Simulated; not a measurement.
# Density of states and valence spectrum of LaF₃

LaF₃ (space group I4/mmm, No. 139); a = 3.769 Å and c = 6.576 Å. An LDA+U calculation by the program (a plane-wave cutoff of 420 eV and 10 × 10 × 10 k-points); the density of states was taken on 14 × 14 × 14 k-points. An effective U acts on La f (6 eV). Each shell's density of states is weighted with its atomic cross section and broadened (Gaussian of 0.6 eV, Lorentzian of 0.1 eV).

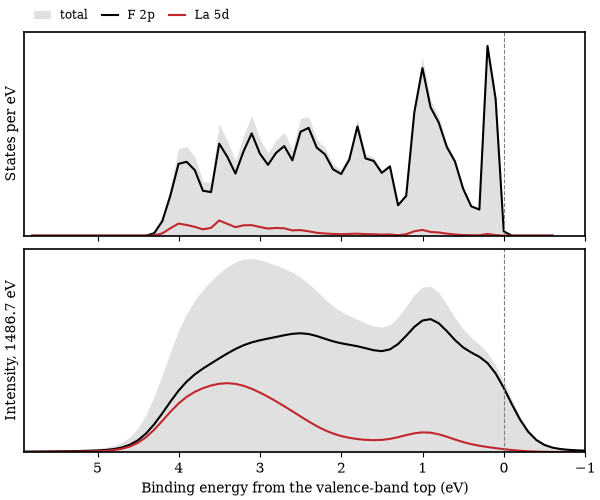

Of the filled states in the plot 91 % are F 2p, but they give 69 % of the intensity that these states yield at 1486.7 eV, since their cross section per electron is small. In the plot the spectrum peaks at 0.9 eV (F 2p, 80 %) and 3.1 eV (F 2p, 57 %). Other strong lines lie outside the plot: La 5p at 12.9 eV and F 2s at 20.7 eV. Spin–orbit coupling, left out here, splits the La 5p line.

The levels are Kohn–Sham ones, so measured peaks can lie elsewhere, and satellites and background are missing.

Measured cost: 4 s on 4 threads of AMD EPYC 9R14 (Zen 4), shared host (SCF, bands and DOS, LDA+U, LaF3, 4 atoms, k-mesh 10×10×10, cutoff 420 eV, dense mesh 14×14×14).
